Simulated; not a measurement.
# Si2H7O2F3: nudged elastic band

System: Si2H7O2F3.
Method: RKS PBE0-D4/def2-SVP.

Figures and captions count atoms from 1; the log counts them from 0 in places.

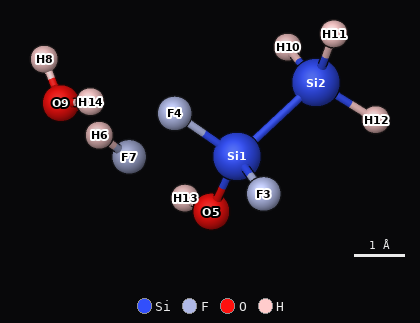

Fig. 1: The starting structure (ball-and-stick view, seen at a tilt; atoms are numbered from 1 in the order of the input).

Results in brief

```tsv
quantity	value
outcome	converged
barrier, forward	1.367 eV
barrier, backward	1.913 eV
dipole moment (one image of the band)	3.96 D
hardware	4 CPU threads, shared host
wall time	9.2 min (CPU time 34 min)
peak memory	0.77 GiB
```

The input
```yaml
crystal:
  periodic: [false, false, false]
  atoms:
    - {symbol: Si, position_ang: [-0.734206, -0.203727, -1.108323]}
    - {symbol: Si, position_ang: [1.339370, -1.001141, -1.816770]}
    - {symbol: F, position_ang: [-1.865820, -0.586295, -2.147822]}
    - {symbol: F, position_ang: [-1.124959, -0.994630, 0.249131]}
    - {symbol: O, position_ang: [-0.837940, 1.377155, -0.850461]}
    - {symbol: H, position_ang: [-0.015571, 1.398028, 2.027765]}
    - {symbol: F, position_ang: [0.419500, 2.031590, 1.441028]}
    - {symbol: H, position_ang: [-0.321827, -0.235527, 3.402753]}
    - {symbol: O, position_ang: [-0.785493, 0.277385, 2.736470]}
    - {symbol: H, position_ang: [2.354568, -0.657467, -0.786878]}
    - {symbol: H, position_ang: [1.291237, -2.476253, -1.987340]}
    - {symbol: H, position_ang: [1.702623, -0.358704, -3.104784]}
    - {symbol: H, position_ang: [-0.349339, 1.772493, -0.105803]}
    - {symbol: H, position_ang: [-1.072141, -0.342907, 2.051032]}
basis:
  gaussian: {orbitals: def2-SVP}
hamiltonian: {xc: pbe0, dispersion: d4}
neb:
  images: 5
  climbing: true
  max_iterations: 40
  initial_path: idpp
  final_atoms:
    - {symbol: Si, position_ang: [-1.472611, 1.012545, -0.360550]}
    - {symbol: Si, position_ang: [2.188639, -1.209089, -0.586142]}
    - {symbol: F, position_ang: [-1.050530, -0.469307, -0.660452]}
    - {symbol: F, position_ang: [-2.795716, 1.076246, 0.478884]}
    - {symbol: O, position_ang: [-1.683721, 1.692563, -1.805579]}
    - {symbol: H, position_ang: [-0.501734, -1.247067, 1.897364]}
    - {symbol: F, position_ang: [-0.330046, 1.754604, 0.430049]}
    - {symbol: H, position_ang: [1.678617, -1.245935, 0.809873]}
    - {symbol: O, position_ang: [-0.905625, -0.433451, 2.209991]}
    - {symbol: H, position_ang: [3.647135, -1.488816, -0.563429]}
    - {symbol: H, position_ang: [1.495125, -2.243248, -1.391067]}
    - {symbol: H, position_ang: [1.950243, 0.136940, -1.160889]}
    - {symbol: H, position_ang: [-2.041204, 2.578974, -1.861545]}
    - {symbol: H, position_ang: [-0.178572, 0.085041, 2.563493]}
```

Run as:
```bash
dft run in.yaml --threads 4 --pin off --events-out ev --progress --plain --max-ram 66560MiB --backend cpu
```

Log
```
Functional definition: PBE0
  name "PBE0"
  cite "Adamo & Barone, J. Chem. Phys. 110, 6158 (1999) doi:10.1063/1.478522"
  cite "Perdew, Burke & Ernzerhof, Phys. Rev. Lett. 77, 3865 (1996) doi:10.1103/PhysRevLett.77.3865"
  parent pbe
  parameter a = 0.25
  parameter kappa = 0.804
  parameter beta = 0.06672455060314922
  exchange = (1 - a)*pbe_x(kappa = kappa, mu = beta*pi^2/3) + a*exact_x
  correlation = pbe_c(beta = beta)
1424 factors; integrals over basis functions are off by at most 3.8e-4 eV
mean field evaluation 1: about -28077.2995 eV, gradient 7.3e1 eV
mean field evaluation 2: about -28068.6240 eV, gradient 1.0e2 eV
mean field evaluation 4: about -28085.6754 eV, gradient 3.3e0 eV
mean field evaluation 8: about -28085.7065 eV, gradient 4.9e-2 eV
mean field evaluation 16: about -28085.7065 eV, gradient 2.0e-5 eV
mean field -28085.70651810 eV, -1032.1306773647 hartree, gradient 2.0e-5 eV, S^2 0.000000; 0 other end points of the search recorded, 0 dependent functions left out
the calculation of the forces begins
reference -28085.70654756 eV, -1032.1306784472 hartree; 39, 39 occupied and 102, 102 virtual orbitals, 1424 factors
1416 factors; integrals over basis functions are off by at most 9.1e-4 eV
mean field -28086.26073981 eV, -1032.1510446366 hartree, gradient 4.1e-5 eV, S^2 0.000000; 0 other end points of the search recorded, 0 dependent functions left out
[... from here on the field's lines of each further geometry are left out, up to the last ...]
WARN: NEB end point (image 0): max|allowed force component| = 9.857e-1 eV/Å (the criterion of neb.relax_end_points is 1.000e-2). That is over neb.f_tol: it is no minimum, so the barrier can be far off. Relax it first
WARN: NEB end point (image 6): max|allowed force component| = 1.127e0 eV/Å (the criterion of neb.relax_end_points is 1.000e-2). That is over neb.f_tol: it is no minimum, so the barrier can be far off. Relax it first
NEB iter   1: max|band force component| = 6.084e0 eV/Å  barrier→ = 10.0442 eV  barrier← = 10.5905 eV  Δτ_max = 0.2000 Å  (207 SCF iters)
NEB iter   2: max|band force component| = 5.788e0 eV/Å  barrier→ = 7.5949 eV  barrier← = 8.1412 eV  Δτ_max = 0.2000 Å  (181 SCF iters)
NEB iter   3: max|band force component| = 1.498e1 eV/Å  barrier→ = 5.4888 eV  barrier← = 6.0351 eV  Δτ_max = 0.1016 Å  (171 SCF iters)
NEB iter   4: max|band force component| = 2.932e0 eV/Å  barrier→ = 4.5103 eV  barrier← = 5.0567 eV  Δτ_max = 0.2000 Å  (144 SCF iters)
NEB iter   5: max|band force component| = 6.057e0 eV/Å  barrier→ = 3.3841 eV  barrier← = 3.9304 eV  Δτ_max = 0.1017 Å  (147 SCF iters)
NEB iter   6: max|band force component| = 2.836e0 eV/Å  barrier→ = 2.7847 eV  barrier← = 3.3310 eV  Δτ_max = 0.2000 Å  (142 SCF iters)
NEB iter   7: max|band force component| = 7.715e0 eV/Å  barrier→ = 3.1247 eV  barrier← = 3.6710 eV  Δτ_max = 0.1034 Å  (142 SCF iters)
NEB iter   8: max|band force component| = 2.325e0 eV/Å  barrier→ = 2.2326 eV  barrier← = 2.7789 eV  Δτ_max = 0.2000 Å  (136 SCF iters)
NEB iter   9: max|band force component| = 1.327e0 eV/Å  barrier→ = 1.9876 eV  barrier← = 2.5339 eV  Δτ_max = 0.1992 Å  (137 SCF iters)
NEB iter  10: max|band force component| = 5.234e-1 eV/Å  barrier→ = 1.8620 eV  barrier← = 2.4083 eV  Δτ_max = 0.2000 Å  (136 SCF iters)
NEB iter  11: max|band force component| = 6.783e-1 eV/Å  barrier→ = 1.8878 eV  barrier← = 2.4341 eV  Δτ_max = 0.1010 Å  (141 SCF iters)
NEB iter  12: max|band force component| = 7.516e-1 eV/Å  barrier→ = 1.8156 eV  barrier← = 2.3619 eV  Δτ_max = 0.0508 Å  (136 SCF iters)
NEB iter  13: max|band force component| = 9.543e-1 eV/Å  barrier→ = 1.7548 eV  barrier← = 2.3011 eV  Δτ_max = 0.0251 Å  (136 SCF iters)
NEB iter  14: max|band force component| = 8.394e-1 eV/Å  barrier→ = 1.7059 eV  barrier← = 2.2522 eV  Δτ_max = 0.0252 Å  (135 SCF iters)
NEB iter  15: max|band force component| = 7.944e-1 eV/Å  barrier→ = 1.6602 eV  barrier← = 2.2066 eV  Δτ_max = 0.0503 Å  (133 SCF iters)
NEB iter  16: max|band force component| = 7.927e-1 eV/Å  barrier→ = 1.5679 eV  barrier← = 2.1142 eV  Δτ_max = 0.0502 Å  (134 SCF iters)
NEB iter  17: max|band force component| = 9.265e-1 eV/Å  barrier→ = 1.4782 eV  barrier← = 2.0245 eV  Δτ_max = 0.0994 Å  (132 SCF iters)
NEB iter  18: max|band force component| = 1.025e0 eV/Å  barrier→ = 1.2733 eV  barrier← = 1.8196 eV  Δτ_max = 0.1011 Å  (136 SCF iters)
NEB iter  19: max|band force component| = 1.022e0 eV/Å  barrier→ = 1.1287 eV  barrier← = 1.6750 eV  Δτ_max = 0.2000 Å  (134 SCF iters)
NEB iter  20: max|band force component| = 1.218e0 eV/Å  barrier→ = 1.0831 eV  barrier← = 1.6294 eV  Δτ_max = 0.0995 Å  (137 SCF iters)
NEB iter  21: max|band force component| = 8.589e-1 eV/Å  barrier→ = 0.8851 eV  barrier← = 1.4314 eV  CI = image 3  Δτ_max = 0.2000 Å  (134 SCF iters)
NEB iter  22: max|band force component| = 1.204e0 eV/Å  barrier→ = 0.9728 eV  barrier← = 1.5191 eV  CI = image 3  Δτ_max = 0.1018 Å  (135 SCF iters)
NEB iter  23: max|band force component| = 1.196e0 eV/Å  barrier→ = 1.0385 eV  barrier← = 1.5848 eV  CI = image 3  Δτ_max = 0.2000 Å  (134 SCF iters)
NEB iter  24: max|band force component| = 1.081e0 eV/Å  barrier→ = 1.2915 eV  barrier← = 1.8378 eV  CI = image 3  Δτ_max = 0.2000 Å  (135 SCF iters)
NEB iter  25: max|band force component| = 1.021e0 eV/Å  barrier→ = 1.7133 eV  barrier← = 2.2596 eV  CI = image 3  Δτ_max = 0.1937 Å  (141 SCF iters)
NEB iter  26: max|band force component| = 1.377e0 eV/Å  barrier→ = 1.7520 eV  barrier← = 2.2983 eV  CI = image 3  Δτ_max = 0.1353 Å  (138 SCF iters)
NEB iter  27: max|band force component| = 8.713e-1 eV/Å  barrier→ = 1.5664 eV  barrier← = 2.1127 eV  CI = image 3  Δτ_max = 0.1508 Å  (140 SCF iters)
NEB iter  28: max|band force component| = 1.066e0 eV/Å  barrier→ = 1.4611 eV  barrier← = 2.0074 eV  CI = image 3  Δτ_max = 0.0735 Å  (134 SCF iters)
NEB iter  29: max|band force component| = 7.930e-1 eV/Å  barrier→ = 1.4083 eV  barrier← = 1.9546 eV  CI = image 3  Δτ_max = 0.0745 Å  (131 SCF iters)
NEB iter  30: max|band force component| = 3.579e-1 eV/Å  barrier→ = 1.3880 eV  barrier← = 1.9344 eV  CI = image 3  Δτ_max = 0.0777 Å  (137 SCF iters)
NEB iter  31: max|band force component| = 1.841e-1 eV/Å  barrier→ = 1.3778 eV  barrier← = 1.9241 eV  CI = image 3  Δτ_max = 0.0946 Å  (138 SCF iters)
NEB iter  32: max|band force component| = 1.649e-1 eV/Å  barrier→ = 1.3730 eV  barrier← = 1.9193 eV  CI = image 3  Δτ_max = 0.0476 Å  (137 SCF iters)
NEB iter  33: max|band force component| = 2.178e-1 eV/Å  barrier→ = 1.3687 eV  barrier← = 1.9150 eV  CI = image 3  Δτ_max = 0.0240 Å  (135 SCF iters)
NEB iter  34: max|band force component| = 1.231e-1 eV/Å  barrier→ = 1.3674 eV  barrier← = 1.9137 eV  CI = image 3  Δτ_max = 0.0476 Å  (133 SCF iters)
the calculation of the forces begins
reference -28084.30185733 eV, -1032.0790570333 hartree; 39, 39 occupied and 102, 102 virtual orbitals, 1424 factors
these checks for a lower state are left out or cut short: stability, starts, cluster_reference, orbital_swaps, neighbouring_geometries, increment
1424 factors; integrals over basis functions are off by at most 8.0e-4 eV
mean field -28084.30300112 eV, -1032.0790990667 hartree, gradient 2.2e-6 eV, S^2 0.000000; 0 other end points of the search recorded, 0 dependent functions left out
the calculation of the forces begins
reference -28084.30302821 eV, -1032.0791000625 hartree; 39, 39 occupied and 102, 102 virtual orbitals, 1424 factors
NEB iter  35: max|band force component| = 3.724e-2 eV/Å  barrier→ = 1.3665 eV  barrier← = 1.9128 eV  CI = image 3  CI's point: of a kind that is not told: the force calls were inconclusive, a negative curvature could not be distinguished from the path's own, the only one lies far off the path, or fixed occupations may fill a level only in part  Δτ_max = 0.0000 Å  (2065 SCF iters)
```

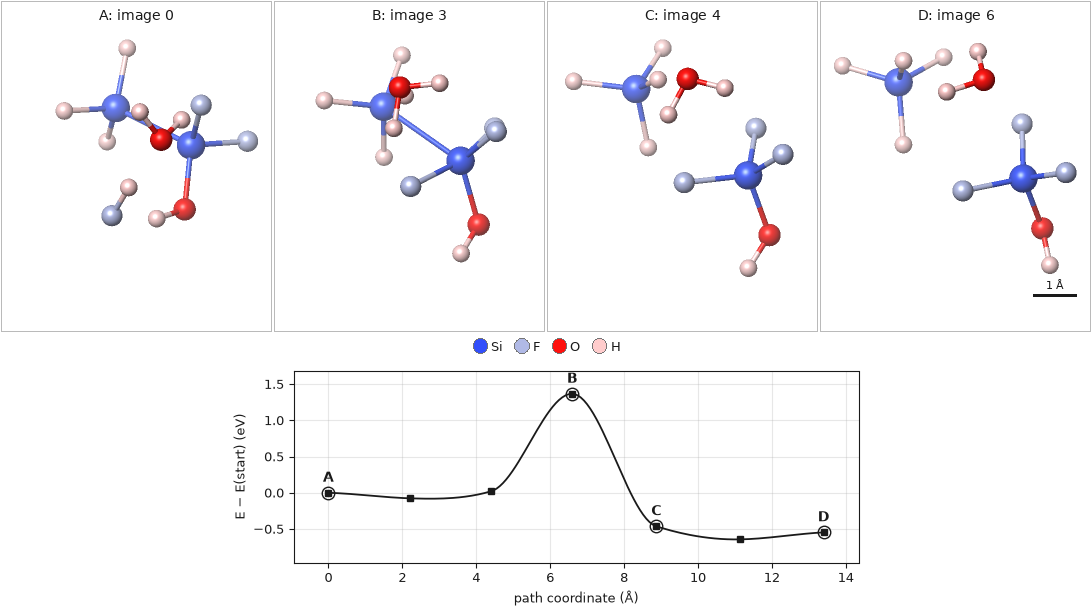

Fig. 2: Images of the last band (counted from 0; ball-and-stick, seen at a tilt) above the energy along the path; the line is a cubic interpolation that uses the forces. The highest image is number 3, 1.367 eV above the start and 1.913 eV above the end (the climbing image); the end lies 0.546 eV below the start. The path is 13.41 Å long. The band converged in 35 iterations. The end points carry forces over 0.1 eV/Å, so they aren't fully relaxed minima and the barriers are approximate.

```
WARN: NEB end point (image 0): the path dips 0.076329 eV below it before the top, so the barrier from the dip is that much higher. The path crosses a lower well, or the end point is a saddle point, which neb.relax_end_points tests for
WARN: NEB end point (image 6): the path dips 0.096944 eV below it before the top, so the barrier from the dip is that much higher. The path crosses a lower well, or the end point is a saddle point, which neb.relax_end_points tests for
Total energy: -28084.58262674 eV, -1032.0893751188 hartree
Atom 0 at    -0.834795     0.438952    -0.486438 Å, force    -0.025739     0.021975    -0.006617 eV/Å
Atom 1 at     1.309561    -0.831001    -0.746637 Å, force    -0.005966    -0.002968    -0.001946 eV/Å
Atom 2 at    -1.222148    -0.690260    -1.625149 Å, force     0.016591    -0.005021     0.012612 eV/Å
Atom 3 at    -1.958582    -0.052661     0.624930 Å, force     0.015821     0.005043     0.013523 eV/Å
Atom 4 at    -1.196234     1.737287    -1.432715 Å, force     0.006976    -0.000593    -0.015294 eV/Å
Atom 5 at     0.154999     0.355112     1.993478 Å, force     0.006059     0.003255     0.017778 eV/Å
Atom 6 at    -0.055090     1.433961     0.713597 Å, force    -0.011524    -0.002661    -0.009277 eV/Å
Atom 7 at     0.330558    -0.736730     0.859375 Å, force    -0.003635     0.002461    -0.039513 eV/Å
Atom 8 at     0.117961    -0.636067     2.053023 Å, force    -0.004404    -0.010318     0.032303 eV/Å
Atom 9 at     2.526449    -0.682783     0.114579 Å, force    -0.007544     0.000581    -0.000196 eV/Å
Atom 10 at     1.172945    -2.230318    -1.229990 Å, force     0.011970    -0.000860    -0.003591 eV/Å
Atom 11 at     1.487915     0.116460    -1.891888 Å, force    -0.004053    -0.006348     0.002821 eV/Å
Atom 12 at    -0.986343     2.574053    -1.006032 Å, force     0.003706    -0.006322     0.011135 eV/Å
Atom 13 at    -0.847194    -0.796004     2.059865 Å, force     0.001743     0.001776    -0.013739 eV/Å
Dipole moment:     0.307385     0.041472     0.764724 e Å
```

The last band as extended XYZ (Å, eV, eV/Å)
```
14
Properties=species:S:1:pos:R:3:forces:R:3 image=0 energy=-28085.94911
Si   -0.7342   -0.2037   -1.1083    0.9857   0.1156  -0.1495
Si    1.3394   -1.0011   -1.8168   -0.1864   0.0425   0.0444
F    -1.8658   -0.5863   -2.1478   -0.7319  -0.2871  -0.7048
F    -1.1250   -0.9946    0.2491   -0.1713  -0.4367   0.8382
O    -0.8379    1.3772   -0.8505   -0.0679   0.5627   0.0153
H    -0.0156    1.3980    2.0278   -0.0231   0.0379  -0.0299
F     0.4195    2.0316    1.4410   -0.0440  -0.1081  -0.1252
H    -0.3218   -0.2355    3.4028    0.0770  -0.1439   0.0480
O    -0.7855    0.2774    2.7365   -0.0533   0.2685  -0.0421
H     2.3546   -0.6575   -0.7869    0.1059   0.0348   0.1040
H     1.2912   -2.4763   -1.9873    0.0048  -0.1451  -0.0155
H     1.7026   -0.3587   -3.1048    0.0439   0.0646  -0.1269
H    -0.3493    1.7725   -0.1058    0.0947   0.1273   0.2509
H    -1.0721   -0.3429    2.0510   -0.0342  -0.1330  -0.1071
14
Properties=species:S:1:pos:R:3:forces:R:3 image=1 energy=-28086.02544
Si   -0.9850   -0.2277   -1.0021    0.0059   0.0026   0.0042
Si    1.2319   -0.8069   -1.4353   -0.0058   0.0043   0.0051
F    -2.0010   -0.8138   -2.1041   -0.0017  -0.0022   0.0001
F    -1.4218   -0.9978    0.3910   -0.0036   0.0041   0.0020
O    -1.2989    1.3621   -0.8417   -0.0115   0.0086  -0.0057
H     0.3864    1.1379    1.5437    0.0011  -0.0053  -0.0014
F     0.7822    1.5857    0.7731   -0.0010  -0.0023  -0.0044
H     0.1595   -0.3134    3.0400    0.0066  -0.0030  -0.0069
O    -0.3781    0.3111    2.5395    0.0065  -0.0035  -0.0011
H     1.9372   -1.0503   -0.1431    0.0000  -0.0015   0.0045
H     1.2683   -2.0576   -2.2515    0.0031   0.0007   0.0035
H     1.8959    0.2985   -2.1840    0.0022  -0.0003   0.0085
H    -0.6052    1.8100   -0.3221   -0.0005  -0.0017  -0.0047
H    -0.9713   -0.2379    1.9966   -0.0014  -0.0005  -0.0036
14
Properties=species:S:1:pos:R:3:forces:R:3 image=2 energy=-28085.92807
Si   -1.0407    0.0407   -0.9417   -0.0212  -0.0358  -0.0448
Si    1.1535   -0.7500   -1.0605   -0.0077   0.0133  -0.0218
F    -1.8756   -0.8070   -2.0292   -0.0503  -0.0071  -0.0405
F    -1.7339   -0.3850    0.4863    0.0179  -0.0291  -0.0235
O    -1.3337    1.6061   -1.2960   -0.0087   0.0007   0.0188
H     0.3086    0.9569    1.5423    0.0070   0.0448  -0.0386
F     0.3546    1.6013    0.8062    0.0344   0.0113   0.0162
H     0.7323   -0.9036    2.0307    0.0294  -0.0218   0.0960
O     0.1297   -0.2489    2.4072   -0.0079   0.0282   0.0328
H     1.8906   -0.7407    0.2408   -0.0569  -0.0069   0.0119
H     1.1379   -2.1641   -1.5436   -0.0018   0.0140  -0.0336
H     1.8923    0.1080   -2.0293    0.0411   0.0077  -0.0050
H    -0.8693    2.2126   -0.7041    0.0209  -0.0297   0.0357
H    -0.7463   -0.5262    2.0909    0.0036   0.0104  -0.0035
14
Properties=species:S:1:pos:R:3:forces:R:3 image=3 energy=-28084.58260
Si   -0.8348    0.4390   -0.4864   -0.0257   0.0220  -0.0066
Si    1.3096   -0.8310   -0.7466   -0.0060  -0.0030  -0.0019
F    -1.2221   -0.6903   -1.6251    0.0166  -0.0050   0.0126
F    -1.9586   -0.0527    0.6249    0.0158   0.0050   0.0135
O    -1.1962    1.7373   -1.4327    0.0070  -0.0006  -0.0153
H     0.1550    0.3551    1.9935    0.0061   0.0033   0.0178
F    -0.0551    1.4340    0.7136   -0.0115  -0.0027  -0.0093
H     0.3306   -0.7367    0.8594   -0.0036   0.0025  -0.0395
O     0.1180   -0.6361    2.0530   -0.0044  -0.0103   0.0323
H     2.5264   -0.6828    0.1146   -0.0075   0.0006  -0.0002
H     1.1729   -2.2303   -1.2300    0.0120  -0.0009  -0.0036
H     1.4879    0.1165   -1.8919   -0.0041  -0.0063   0.0028
H    -0.9863    2.5741   -1.0060    0.0037  -0.0063   0.0111
H    -0.8472   -0.7960    2.0599    0.0017   0.0018  -0.0137
14
Properties=species:S:1:pos:R:3:forces:R:3 image=4 energy=-28086.41141
Si   -1.2668    0.8452   -0.4475   -0.0497   0.0385   0.0349
Si    1.9168   -1.1239   -0.6730    0.0715  -0.0375  -0.0007
F    -0.9876   -0.4683   -1.2995    0.0203   0.0198   0.0417
F    -2.4597    0.4855    0.5575   -0.0479   0.0647   0.0015
O    -1.6168    2.0589   -1.4561   -0.0772   0.0146  -0.0214
H    -0.0952    0.0226    2.2609    0.0034  -0.0152   0.0270
F    -0.0346    1.2939    0.4784    0.0040  -0.0026  -0.0355
H     0.9625   -1.1594    0.4665    0.0721  -0.0436  -0.0432
O    -0.4732   -0.8632    2.2854   -0.0775  -0.0071   0.0300
H     3.3065   -1.1112   -0.1305    0.0896  -0.0443  -0.0453
H     1.7078   -2.3178   -1.5422    0.0550  -0.0164  -0.0275
H     1.7377    0.1090   -1.5017    0.0124  -0.0132   0.0291
H    -1.2756    2.9313   -1.2386   -0.0316   0.0320  -0.0269
H    -1.4218   -0.7027    2.2403   -0.0444   0.0101   0.0363
14
Properties=species:S:1:pos:R:3:forces:R:3 image=5 energy=-28086.59237
Si   -1.3444    0.9931   -0.1901   -0.0188   0.0200   0.0358
Si    2.0614   -1.2005   -0.5898   -0.0031  -0.0037   0.0116
F    -1.0130   -0.4769   -0.7416    0.0042  -0.0047   0.0073
F    -2.7456    1.1225    0.5648   -0.0097  -0.0117  -0.0289
O    -1.4328    1.8475   -1.5811    0.0104   0.0056   0.0013
H    -0.3180   -0.1066    2.3316    0.0037   0.0083  -0.0042
F    -0.1697    1.6587    0.6851    0.0304  -0.0124  -0.0222
H     1.4666   -1.4896    0.7522   -0.0084   0.0034  -0.0022
O    -1.0479   -0.4910    1.8322    0.0063  -0.0013   0.0071
H     3.5014   -1.5940   -0.5533   -0.0014   0.0051   0.0008
H     1.3496   -1.9940   -1.6295    0.0086  -0.0005  -0.0026
H     1.9474    0.2595   -0.8647    0.0004  -0.0053  -0.0086
H    -1.5566    2.7979   -1.5161   -0.0145   0.0034   0.0094
H    -0.6983   -1.3264    1.5002   -0.0081  -0.0062  -0.0045
14
Properties=species:S:1:pos:R:3:forces:R:3 image=6 energy=-28086.49543
Si   -1.4066    1.0544   -0.4834   -0.0216   0.1788  -0.2578
Si    2.1766   -1.3007   -0.4076   -0.0473   0.0247   0.0040
F    -1.0206   -0.4488   -0.7191    0.3277  -1.1270  -0.1402
F    -2.7797    1.1867    0.2625   -0.9696   0.1091   0.5127
O    -1.4950    1.7038   -1.9550    0.0070   0.1375  -0.5358
H    -0.6737   -1.1789    1.8877    0.1307  -0.0705  -0.0231
F    -0.2928    1.7758    0.3653    0.7688   0.4617   0.5878
H     1.5732   -1.2832    0.9510   -0.0896   0.0198   0.1371
O    -1.0672   -0.3436    2.1529   -0.2804   0.1183  -0.1227
H     3.6189   -1.6312   -0.2793    0.1428  -0.0350   0.0117
H     1.5007   -2.3301   -1.2333   -0.0673  -0.1027  -0.0829
H     2.0274    0.0376   -1.0286   -0.0158   0.1361  -0.0571
H    -1.8148    2.6005   -2.0559   -0.0505   0.1438  -0.0360
H    -0.3467    0.1578    2.5427    0.1649   0.0054   0.0022
```

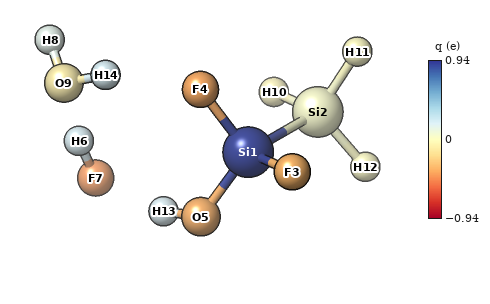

Fig. 3: Mulliken charges, as the colour of each atom (ball-and-stick view, seen at a tilt; atoms are numbered from 1 in the order of the input; Mulliken charges depend strongly on the basis). By element: Si +0.03 to +0.90, F −0.44 to −0.34, O −0.36 to −0.09 and H −0.05 to +0.22 e.

Hardware used: 4 threads of AMD EPYC 7R13. The machine was shared, and the program was a development build.
